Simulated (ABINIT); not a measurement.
# NaI and KI: how the bands change down the column

NaI and KI in one structure type (Fm3̄m), both from a PBE calculation by ABINIT. They differ in one element alone, Na and K, which stand in one column of the periodic table. Each panel has its zero at its own valence-band top.

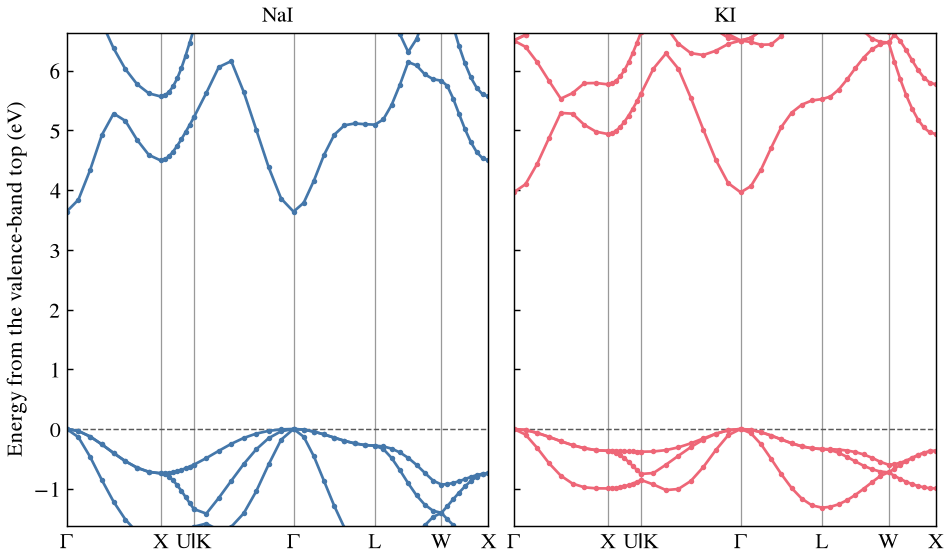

| compound | a (Å) | gap on the path (eV) | kind | valence top | conduction bottom |
| --- | --- | --- | --- | --- | --- |
| NaI | 6.47 | 3.64 | direct | Γ | Γ |
| KI | 7.07 | 3.96 | direct | Γ | Γ |

From NaI to KI the gap rises, from 3.64 to 3.96 eV. Both gaps are direct on this path. Spin–orbit coupling is left out, which matters most for the heaviest of them.

Measured cost of this study's runs, whether or not they are used above (ABINIT, PBE, 2 atoms), on shared hosts:

| run | formula | k-mesh | cutoff | hardware | wall time |
| --- | --- | --- | --- | --- | --- |
| SCF | NaI | 6×6×6 | 38 Ha | 4 MPI ranks of Arm Neoverse V1 | 11 s |
| bands | NaI | – | 38 Ha | 4 MPI ranks of Arm Neoverse V1 | 14 s |
| SCF | KI | 6×6×6 | 33 Ha | 4 MPI ranks of Arm Neoverse N1 | 19 s |
| bands | KI | – | 33 Ha | 4 MPI ranks of Arm Neoverse N1 | 39 s |

Each time is that of one step. Some steps read the files of earlier runs, which need not all be listed here.
